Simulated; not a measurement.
## LuAs (Fm-3m): heat capacity C_V against temperature, fitted and tested on a withheld row

System: LuAs (Fm-3m), 1 Lu and 1 As in the cell. Cell as run: a = 3.966, b = 3.966, c = 3.966 Å, angles 60.0, 60.0, 60.0°, 2 atoms. From the study “LuAs (Fm-3m): phonons and vibrational spectra”.

Method: DFT PBEsol, scalar-relativistic, plane waves, PAW; PAW set soft_1. Settings shared by all rows: cutoff 420 eV, 12×12×12 k-mesh, 4×4×4 q-mesh, Methfessel-Paxton occupations, smearing width 0.2 eV, PAW set soft 1. Spin-orbit coupling is left out, which can matter for the heavy elements here. These are harmonic frequencies at zero temperature: anharmonic shifts, linewidths and thermal expansion are left out.

Harmonic thermodynamic functions per atom, from the density of states. Interpolated from a 4×4×4 q mesh.

Results; the value marked ? is withheld:

```tsv
temperature (K)	heat capacity C_V (J/mol-atom/K)
0	0.00
50	8.98
100	17.85
200	22.77
300	?
400	24.37
500	24.57
600	24.68
700	24.75
800	24.80
900	24.83
1000	24.85
```

Q: Fit the rows given and predict the heat capacity C_V at temperature = 300 K.

**Law.** At high temperature the harmonic heat capacity approaches 3R as C_V = 3R (1 − Θ²/20T² + b/T⁴), a parabola in 1/T², with Θ the second-moment Debye temperature. Only rows above 0.85 × 3R are used. In symbols, C_V = c0 + c1 w + c2 w², w = 10⁴/T², with heat capacity C_V in J/mol-atom/K.

**Fit.** Least squares on 8 rows gives c0 = 24.9432, c1 = -9.3947 and c2 = 2.8098.

```tsv
temperature (K)	w	computed	fit	computed − fit
200	0.25	22.77	22.770	0.000
400	0.0625	24.37	24.367	0.003
500	0.04	24.57	24.572	-0.002
600	0.027778	24.68	24.684	-0.004
700	0.020408	24.75	24.753	-0.003
800	0.015625	24.80	24.797	0.003
900	0.012346	24.83	24.828	0.002
1000	0.01	24.85	24.850	0.000
```

The intercept, 24.94, stands against 3R = 24.94 J/(mol K). From the linear term, Θ = √(−20 × 10⁴ c1 / c0) = 274 K.

**Prediction.** At temperature = 300 K, w = 0.11111, so the law predicts 23.934 J/mol-atom/K. The computed value is 23.94 J/mol-atom/K, within one unit of its last digit of the prediction. The row lies between fitted rows, so this is an interpolation. The miss is of the size of the rounding of the printed values.

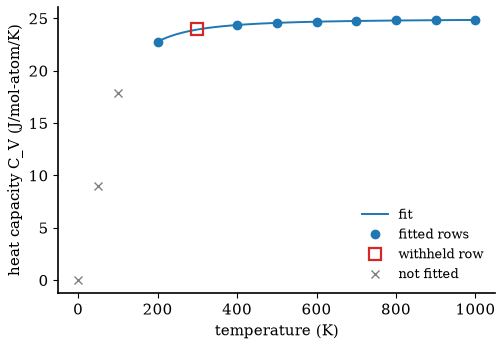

The rows, the fitted law and the withheld row.

Cost of the run (DFPT phonons, PBEsol, LuAs, 2 atoms, k-mesh 12×12×12, cutoff 420 eV, q-mesh 4×4×4): 10 min of wall time on 4 threads of Arm Neoverse V1, shared host.

[Logs are printed without paths, hosts, clocks, repeated set-up lines and the standing remarks that a program may print on its own settings, such as how far it seeks lower states.]

[Hosts, paths, dates, database ids (printed as entryN), source tags and the programs' standing remarks are cut or masked in the printed files.]
